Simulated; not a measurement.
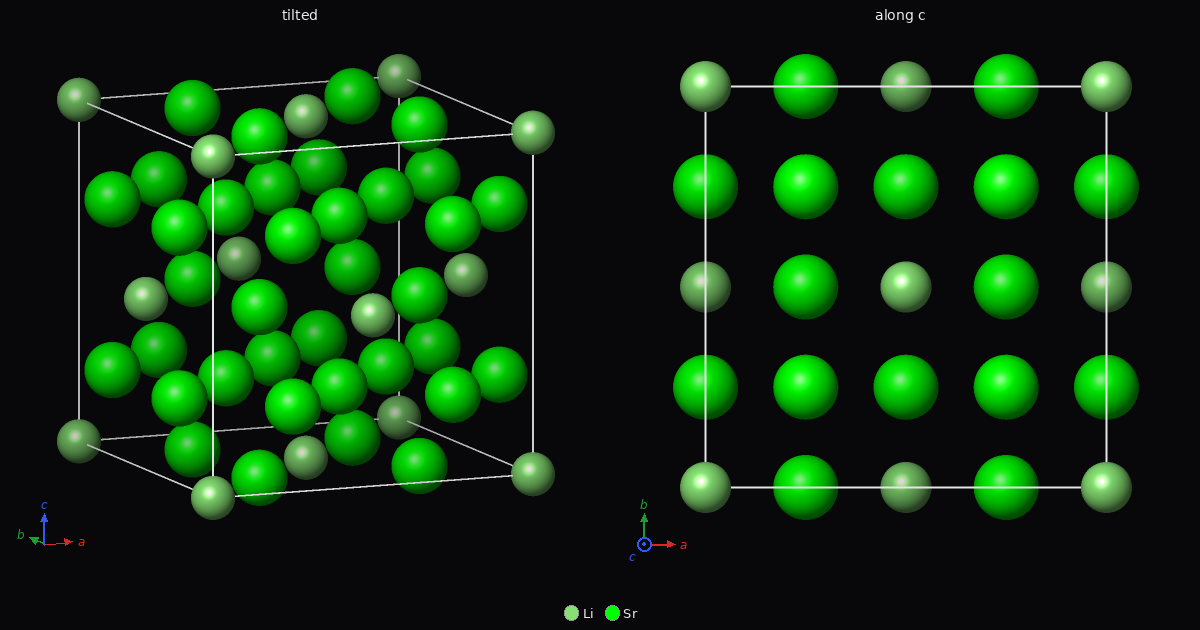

The crystal in a spheres-only representation, seen slightly off an axis and along the c axis. The conventional unit cell is drawn as a box. Cell: a = 11.53 Å, b = 11.53 Å, c = 11.53 Å, α = 90.00°, β = 90.00°, γ = 90.00°.

It goes back to a structure type filled with these elements by a generator (whether the compound takes this form wasn't checked). Earlier steps of the study, as a rule a relaxation of our own, may have changed the cell and positions, so they can lie some per cent off the listed ones. The program was used for an electronic-structure calculation on it.

### Notes on the structure:

The solid is Sr$_{6}$Li. Its lattice is face-centred cubic, its space group Fm-3m (No. 225). Cell content 24 Sr, 4 Li; Z = 4. Around each Li lie twelve Sr in a cuboctahedral arrangement at about 4.1 Å. Sr bonds to eight Sr and two Li (about 4.1 Å to Sr, 4.1 Å to Li).

Computational set-up: DFT PBE, scalar-relativistic, plane waves, PAW, plane waves to 420 eV, k-points about 0.16 Å⁻¹ apart, Gaussian smearing of 0.1 eV, no spin polarisation.

### What is the electronic character?

A metal: bands cross the Fermi level.

### What are the atomic charges by Bader's partition?

Sr -0.13 e; Li +0.78 e.

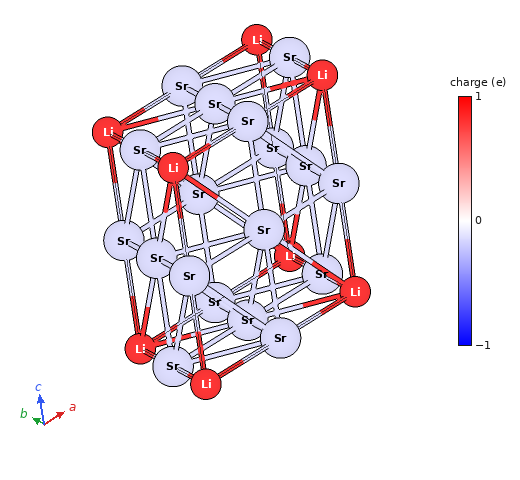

The atoms coloured by those charges. The run's cell of 7 atoms is drawn, so axes and origin can differ from the first picture.

### Is this the optimised geometry for these settings?

Yes. All forces vanish to within 0.01 eV/Å. The pressure is 0.0 GPa, close to zero.

Time and hardware: the PBE single point behind this (7 atoms in its input) took 37 s of wall time on one thread of AMD EPYC 9R45 (Zen 5), with a peak memory of 1.2 GiB. Command: `dft run input.yaml --threads 1 --pin off --max-ram 2560MiB --backend cpu --events-out ev --progress --plain --runs-dir out`. The host was shared, so the time is rough. The program was a development build.
